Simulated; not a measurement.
# NiPt: a trial structure relaxed

Where does NiPt go from the start given, structure listed in a database for this formula (R-3m, No. 166)?

Method: DFT r2SCAN, scalar-relativistic, plane waves, PAW.

## 1. The starting structure

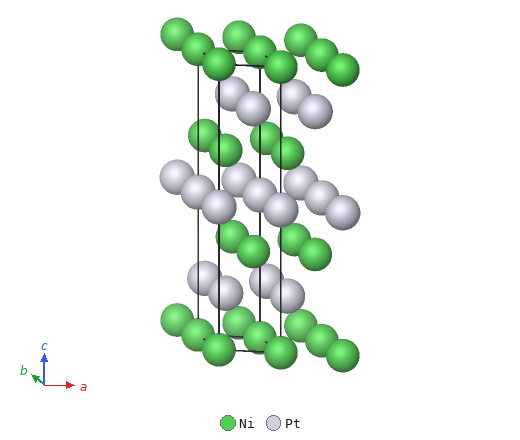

Start, viewed slightly off an axis; nickel green, platinum light grey. 2×2×1 cells are drawn. Atoms on the faces are drawn again on the opposite ones. The cell drawn here is the conventional one.

As a file:

```cif
data_structure
_symmetry_space_group_name_H-M 'R-3m:H'
_symmetry_Int_Tables_number 166
_cell_length_a 2.7072
_cell_length_b 2.7072
_cell_length_c 12.6889
_cell_angle_alpha 90.000
_cell_angle_beta 90.000
_cell_angle_gamma 120.000
_cell_volume 80.54
loop_
_atom_site_label
_atom_site_type_symbol
_atom_site_symmetry_multiplicity
_atom_site_Wyckoff_symbol
_atom_site_fract_x
_atom_site_fract_y
_atom_site_fract_z
_atom_site_occupancy
Ni1 Ni 3 a 0.00000 0.00000 0.00000 1
Pt1 Pt 3 b 0.66667 0.33333 0.83333 1
```

## 2. A first look at the start

input.yaml

```yaml
crystal:
  lattice:
    - [1.3535998424, 0.7815012334, 4.2296453483]
    - [-1.3535998424, 0.7815012334, 4.2296453483]
    - [0.0, -1.5630024668, 4.2296453483]
  atoms:
    - { symbol: Ni, position: [0.0, 0.0, 0.0], spin: 2.0 }
    - { symbol: Pt, position: [0.5, 0.5, 0.5] }
basis:
  ecutwfc: 500
kpoints:
  mp_grid: { grid: [6, 6, 6] }
hamiltonian:
  xc: r2scan
scf:
  occupations: { method: gaussian, width: 0.1 }
  lower_state_search: "off"
output:
  forces: true
  stress: true
  eigenvalues: true
  populations: true
magnetization:
  spin_polarized: true
```

Run with:

```
$ dft run input.yaml --threads 4 --pin off --max-ram 8192MiB --backend cpu --events-out ev --progress --plain --runs-dir out
```

The log of the run, cut to the lines that bear on the results:

```text
[...]
this state was not tested for a lower state beside it, because the mixer in use, unlike msr1, does not test its closes by its own steps (another_mixer; see scf.mixing.algorithm and scf.lower_state_search)
SCF converged after 18 iterations
Magnetization: 1.0872 μB (18.5436 up, 17.4564 down)
Absolute magnetization: 1.3319 μB (∫|ρ↑−ρ↓|, with the PAW one-centre terms)
Spin contamination: 0.0594 ħ² per cell (⟨S²⟩ above its minimum at these occupations)
Per-site moments (μB) at R_I (Å): [(1.0103549748315253, 1.0847614118079374), (0.17695498551453856, 1.0847614118079374)]
Free energy (F): -18382.402661 eV
[...]
E sigma→0 (E₀):  -18382.401794 eV
Entropy (-TS):   -0.001735 eV (-0.868 meV/atom)
Fermi energy:    20.396513 eV
[...]
--- Forces (eV/Å), atoms counted from 1 ---
  atom   1  Ni    -0.00000000     0.00000000     0.00000000
  atom   2  Pt     0.00000000     0.00000000     0.00000000
[...]
--- Stress (GPa, compression-positive) ---
       -2.393735       0.000000       0.000000
        0.000000      -2.393735      -0.000000
       -0.000000      -0.000000       0.315189
  P = ⅓ Tr σ = -1.4908 GPa (-14.908 kbar)
--- Band table (eV; the first three rows and the last of 64) ---
[... band rows left out ...]
[...]
--- Löwdin populations: 2 sites ---
  site symbol       q [e]    m [muB]
     0     Ni     17.5844     0.9656
     1     Pt     18.0457     0.1998
  spilling = 0.010274 (of n_electrons = 36.000000)
```

Run time: 4.6 s. Hardware: 4 threads of Arm Neoverse V1, shared host; peak memory 0.39 GiB.

Site by site:

```csv
atom,moment in the atom's sphere (μB),Löwdin electrons
Ni1,1.01,17.58
Pt2,0.18,18.05
```

The Löwdin counts miss 0.37 of the 36 electrons, which the atomic orbitals do not span, so they are no charges.

From the probe: pressure -1.5 GPa, largest force 0.00 eV/Å, gap on this mesh none (metal). By this gap the next run takes a mesh of 24×24×24.

[end of part 1 of 3]
